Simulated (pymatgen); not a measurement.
# Simulated X-ray powder pattern of BN

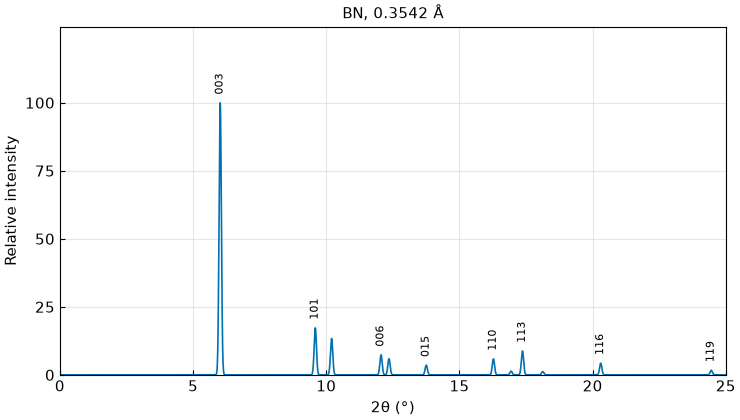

BN in the trigonal space group R3m; a = 2.502 Å and c = 10.119 Å (computed by DFT). This is a computed pattern, not a measured one: kinematic X-ray intensities for X-rays of 0.3542 Å from 0° to 25°, with B factors of 1.3 to 1.6 Å² and neutral spherical atoms. Lines under 1 % of the strongest are left out. Each line is drawn as a peak 0.10° wide.

(003) dominates at 2θ = 6.02° (d = 3.373 Å). The next strongest, (101) at 9.59°, reaches 17 % of it. The lines (003) and (006) are orders of reflection by the same planes, stacked along the long c axis.

Cost of the run (pymatgen, X-ray powder pattern, BN): 1.5 s of wall time on 1 thread of Arm Neoverse V1, shared host.
